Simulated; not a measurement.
# Structure of K₂PtBr₄

K₂PtBr₄ (space group P4/mmm, No. 123), a = 7.134 Å and c = 4.162 Å. The picture shows the structure after relaxing cell and atoms with LDA.

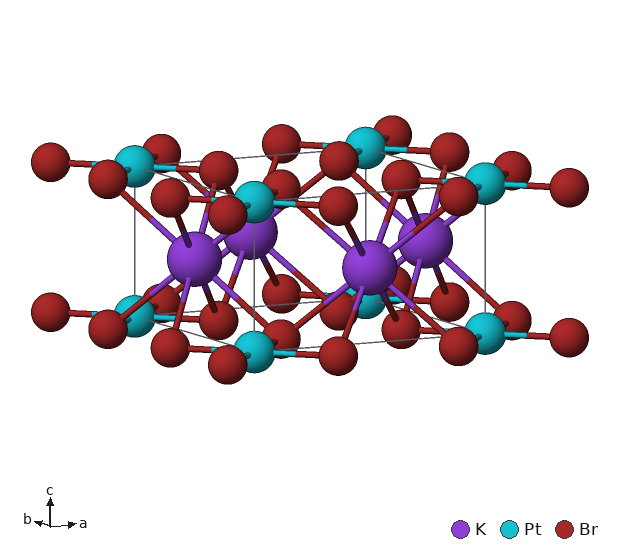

Thin lines mark the conventional cell. Atoms beyond the cell are drawn where they complete the neighbours of those inside.

Each K has eight Br neighbours, 3.27 Å away, at the corners of a distorted cube. Around each Pt lie four Br, in a flat square, 2.42 Å away. The KBr₈ cubes share faces, edges and corners with one another. Each Br is bound to four K and one Pt. Taken together, the bonds run through the whole crystal in three dimensions.

With 1 formula unit in a cell of 211.8 Å³ the density is 4.65 g/cm³. Whether K₂PtBr₄ takes this structure at room conditions isn't tested here.

Run time: 19 s on 1 thread of AMD EPYC 9R45 (Zen 5), shared host (cell relaxation, LDA, K2PtBr4, 7 atoms, k-mesh 4×4×6, cutoff 420 eV).
